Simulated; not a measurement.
# AlH₄ (doublet): the correlation ladder at distance Al1–H4 along a hydrogen transfer = 2.157 Å, cc-pVDZ, part 2 of 2

Gaussian basis; cc-pVDZ, core rule «outside noble gas», up to 5 orbitals frozen. The steps go on from the part before.

### 13 CASSCF and MRCISD+Q, 7 electrons in 8 orbitals

File in.yaml:

```yaml
crystal:
  periodic: [false, false, false]
  atoms:
    - {symbol: Al, position_ang: [-0.115966, 0.000000, 0.000000]}
    - {symbol: H, position_ang: [-0.908890, 1.373384, 0.000000]}
    - {symbol: H, position_ang: [-0.908889, -1.373384, 0.000000]}
    - {symbol: H, position_ang: [2.041034, 0.000000, 0.000000]}
    - {symbol: H, position_ang: [2.881034, 0.000000, 0.000000]}
basis:
  gaussian: {orbitals: cc-pVDZ}
magnetization: {spin_polarized: false, initial_magnetization: 1}
correlation: {method: fic_mrcisd_q, electrons: outside_noble_gas, active_space: {window: {electrons: 7, orbitals: 8}, shells: [{species: Al, l: s, shell: 3}, {species: Al, l: p, shell: 3}, {species: H, l: s, shell: 1}]}}
```

Launch:

```sh
$ dft run in.yaml --threads 1 --pin off --events-out ev --progress --plain --max-ram 2816MiB --backend cpu
```

Standard output (excerpt; [...] marks lines left out):

```text
Functional definition: HF
  name "HF"
  cite "Fock, Z. Phys. 61, 126 (1930) doi:10.1007/BF01340294"
  parent pbe
[...]
666 factors; integrals over basis functions are off by at most 2.4e-7 eV
[...]
mean field -6643.04601523 eV, -244.1274382413 hartree, gradient 1.1e-6 eV, S^2 0.750000; 2 other end points of the search recorded, 0 dependent functions left out
reference -6643.04601523 eV, -244.1274382413 hartree; 9, 8 occupied and 29, 30 virtual orbitals, 666 factors
state -6644.47936531 eV, -244.1801128853 hartree
contracted CI cycle   1: correlation 0.00000000 eV, 0.0000000000 hartree, residual 1.02e1 eV
contracted CI cycle   2: correlation -1.68616476 eV, -0.0619654120 hartree, residual 2.05e0 eV
contracted CI cycle   3: correlation -1.76169237 eV, -0.0647410004 hartree, residual 5.29e-1 eV
contracted CI cycle   4: correlation -1.76630207 eV, -0.0649104038 hartree, residual 1.18e-1 eV
contracted CI cycle   5: correlation -1.76654738 eV, -0.0649194190 hartree, residual 3.15e-2 eV
contracted CI cycle   6: correlation -1.76656538 eV, -0.0649200801 hartree, residual 8.43e-3 eV
contracted CI cycle   7: correlation -1.76656665 eV, -0.0649201270 hartree, residual 2.41e-3 eV
contracted CI cycle   8: correlation -1.76656676 eV, -0.0649201309 hartree, residual 6.99e-4 eV
state -6644.47936531 eV, -244.1801128853 hartree; corrected -6646.31404296 eV, -244.2475360454 hartree
Total energy: -6646.31404296 eV, -244.2475360454 hartree
Checks for a lower state left out: starts, orbital_swaps
```

Wall time 2.9 s (1 thread of AMD EPYC 7R13, shared host); peak memory 0.26 GiB.

From the report: 990 determinants; active occupations 1.98, 1.97, 1.97, 1.00, 0.03, 0.02, 0.02, 0.01.

### 14 CASSCF and NEVPT2, 7 electrons in 8 orbitals

Changes to in.yaml since step 13:

```diff
@@ -11,2 +11,2 @@
 magnetization: {spin_polarized: false, initial_magnetization: 1}
-correlation: {method: fic_mrcisd_q, electrons: outside_noble_gas, active_space: {window: {electrons: 7, orbitals: 8}, shells: [{species: Al, l: s, shell: 3}, {species: Al, l: p, shell: 3}, {species: H, l: s, shell: 1}]}}
+correlation: {method: sc_nevpt2, electrons: outside_noble_gas, active_space: {window: {electrons: 7, orbitals: 8}, shells: [{species: Al, l: s, shell: 3}, {species: Al, l: p, shell: 3}, {species: H, l: s, shell: 1}]}}
```

Launched as before.

Standard output:

```text
Functional definition: HF
  name "HF"
  cite "Fock, Z. Phys. 61, 126 (1930) doi:10.1007/BF01340294"
  parent pbe
  exchange = exact_x
  correlation = 0
666 factors; integrals over basis functions are off by at most 2.4e-7 eV
mean field evaluation 1: about -6642.4280 eV, gradient 7.7e0 eV
mean field evaluation 2: about -6642.4290 eV, gradient 7.7e0 eV
mean field evaluation 4: about -6643.0429 eV, gradient 3.9e-1 eV
mean field evaluation 8: about -6643.0460 eV, gradient 3.0e-4 eV
mean field evaluation 16: about -6643.0392 eV, gradient 5.2e-1 eV
mean field -6643.04601523 eV, -244.1274382413 hartree, gradient 1.1e-6 eV, S^2 0.750000; 2 other end points of the search recorded, 0 dependent functions left out
reference -6643.04601523 eV, -244.1274382413 hartree; 9, 8 occupied and 29, 30 virtual orbitals, 666 factors
state -6644.47936531 eV, -244.1801128853 hartree
state -6644.47936531 eV, -244.1801128853 hartree; corrected -6645.70020751 eV, -244.2249780086 hartree
Total energy: -6645.70020751 eV, -244.2249780086 hartree
Checks for a lower state left out: starts, orbital_swaps
```

Run time: 1.9 s. Hardware: 1 thread of AMD EPYC 7R13, shared host.

From the report: 990 determinants; active occupations 1.98, 1.97, 1.97, 1.00, 0.03, 0.02, 0.02, 0.01.

### 15 Full CI

Changes to in.yaml since step 14:

```diff
@@ -11,2 +11,2 @@
 magnetization: {spin_polarized: false, initial_magnetization: 1}
-correlation: {method: sc_nevpt2, electrons: outside_noble_gas, active_space: {window: {electrons: 7, orbitals: 8}, shells: [{species: Al, l: s, shell: 3}, {species: Al, l: p, shell: 3}, {species: H, l: s, shell: 1}]}}
+correlation: {method: fci, electrons: outside_noble_gas}
```

Launch:

```sh
$ dft run in.yaml --threads 2 --pin off --events-out ev --progress --plain --max-ram 16896MiB --backend cuda --devices 0, --max-vram 18GiB
```

Standard output:

```text
Functional definition: HF
  name "HF"
  cite "Fock, Z. Phys. 61, 126 (1930) doi:10.1007/BF01340294"
  parent pbe
  exchange = exact_x
  correlation = 0
666 factors; integrals over basis functions are off by at most 2.4e-7 eV
mean field evaluation 1: about -6642.4280 eV, gradient 7.7e0 eV
mean field evaluation 2: about -6642.4290 eV, gradient 7.7e0 eV
mean field evaluation 4: about -6643.0431 eV, gradient 3.9e-1 eV
mean field evaluation 8: about -6643.0460 eV, gradient 3.0e-4 eV
mean field evaluation 16: about -6643.0392 eV, gradient 5.1e-1 eV
mean field -6643.04601523 eV, -244.1274382413 hartree, gradient 1.1e-6 eV, S^2 0.750000; 2 other end points of the search recorded, 0 dependent functions left out
mean field evaluation 32: about -6642.9884 eV, gradient 1.6e0 eV
5 core orbitals not correlated: weight in the atoms' cores, before any rotation towards them, 1.000 or more for the frozen orbitals, at most 0.000 for the correlated occupied ones
reference -6643.04601523 eV, -244.1274382413 hartree; 4, 3 occupied and 29, 30 virtual orbitals, 666 factors
state -6646.31809017 eV, -244.2476847777 hartree
Total energy: -6646.31809017 eV, -244.2476847777 hartree
```

Wall time 9 s (1 × H100 (card shared with other runs) with 2 threads of AMD EPYC 7R13, shared host); peak host memory 0.89 GiB.

From the report: 55,991,320 determinants, symmetry A1.

### 16 Natural occupations

Natural occupations of the FCI state about the gap (report; correlated orbitals 1 to 10): 1.959, 1.953, 1.947, 0.988, 0.030, 0.022, 0.020, 0.017, 0.009, 0.008. The count of effectively unpaired electrons, Σ n²(2 − n)², is 1.03; a single determinant of this spin has 1.

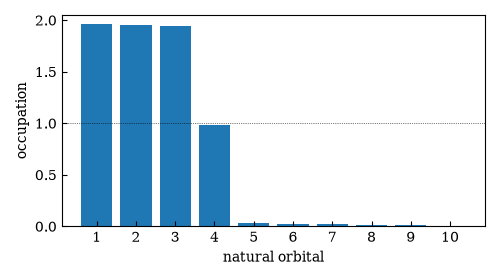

Natural occupations of the FCI state.

### 17 Misses and costs

The yardstick is full CI for this spin, exact in this basis with these frozen cores. Rows without a time come out of other runs: HF, MP2 and CCSD of CCSD(T), CCSDT of CCSDT(Q), CASSCF and MRCISD of the multireference runs.

Differences are taken before rounding.

```csv
method,energy from the lowest RHF (meV),from FCI (meV),time
RHF,0.0,+3272.1,
UHF,-78.6,+3193.5,
RMP2,-2427.5,+844.6,
UMP2,-2431.8,+840.3,
CISD,-3077.3,+194.8,0.64 s
RCCSD,-3215.5,+56.6,
UCCSD,-3216.3,+55.8,
RCCSD(T),-3256.2,+16.0,0.89 s
UCCSD(T),-3256.0,+16.1,0.76 s
BCCD(T),-3256.2,+16.0,0.94 s
RCCSDT,-3271.1,+1.0,
UCCSDT,-3271.3,+0.8,
RCCSDT(Q),-3271.9,+0.2,4.5 s
UCCSDT(Q),-3272.1,0.0,4.3 s
RCCSDTQ,-3272.1,0.0,9 s (GPU)
UCCSDTQ,-3272.4,-0.3,10 s (GPU)
CASSCF pair,-562.8,+2709.3,
NEVPT2 pair,-2503.6,+768.5,0.34 s
MRCISD pair,-3125.3,+146.8,
MRCISD+Q pair,-3284.2,-12.1,0.49 s
CASSCF valence,-1433.4,+1838.7,
NEVPT2 valence,-2654.2,+617.9,1.9 s
MRCISD valence,-3200.0,+72.2,
MRCISD+Q valence,-3268.1,+4.0,2.9 s
FCI,-3272.1,0,9 s (GPU)
```

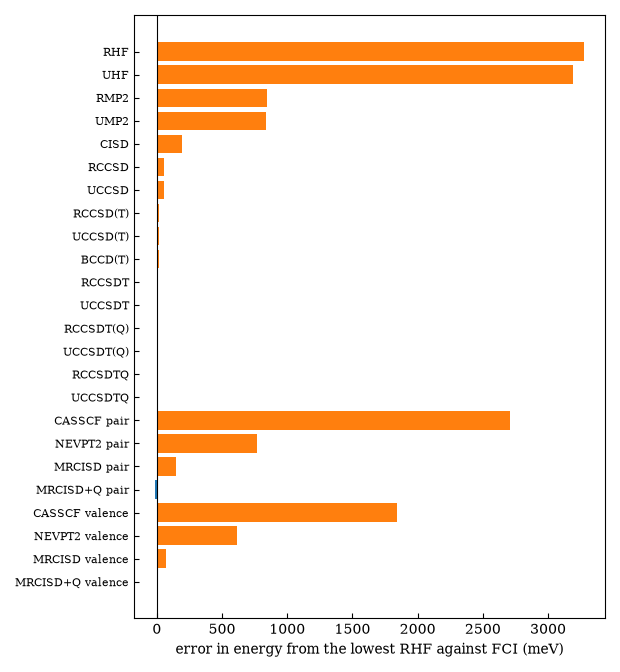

Deviations from FCI, method by method.

Some runs used a GPU and others CPU threads alone; cost is compared among the CPU runs only.

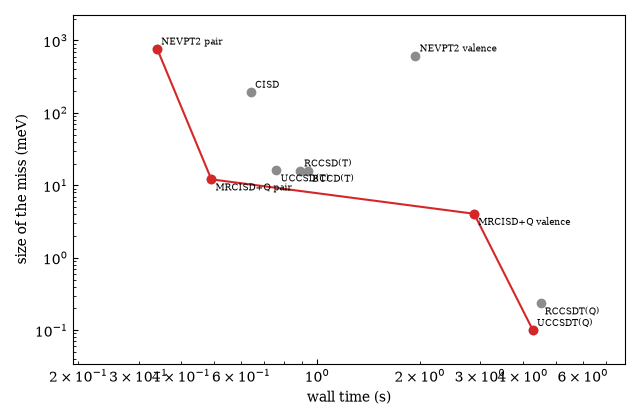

Miss against cost. Red marks the levels that no quicker level drawn beats. Misses under 0.1 meV are drawn at that value. Times are from a shared host.

### 18 Outcome

What follows sums up all 2 parts.

| quantity | value |
| --- | --- |
| FCI below the RHF energy | -3.2721 eV |
| RMP2 from FCI | +844.6 meV |
| UMP2 from FCI | +840.3 meV |
| RCCSD from FCI | +56.6 meV |
| RCCSD(T) from FCI | +16.0 meV |
| UCCSD(T) from FCI | +16.1 meV |
| RCCSDT(Q) from FCI | +0.2 meV |
| UCCSDT(Q) from FCI | 0.0 meV |
| NEVPT2 pair from FCI | +768.5 meV |
| MRCISD+Q pair from FCI | -12.1 meV |
| NEVPT2 valence from FCI | +617.9 meV |
| levels within 1 kcal/mol (43 meV) | RCCSD(T), UCCSD(T), BCCD(T), RCCSDT, UCCSDT, RCCSDT(Q), UCCSDT(Q), RCCSDTQ, UCCSDTQ, MRCISD+Q pair, MRCISD+Q valence |
| T1 diagnostic | 0.020 |
| effectively unpaired electrons | 1.03 |

RCCSD(T) lands +16.0 meV from the yardstick (0.5 % of the correlation energy). MRCISD+Q pair falls below full CI: the +Q correction isn't variational, and the cores differ from full CI's. One determinant dominates. Of the multireference levels listed MRCISD+Q valence comes nearest in total energy (+4.0 meV), which doesn't show that its space is the better one. These misses are within one basis, not against nature; the frozen cores of restricted and unrestricted runs differ, which can shift their rows.

UCCSDT(Q) reaches 0.0 meV from the reference in 4.3 s; the quickest level in the cost chart, NEVPT2 pair, takes 0.34 s and misses by 768.5 meV.
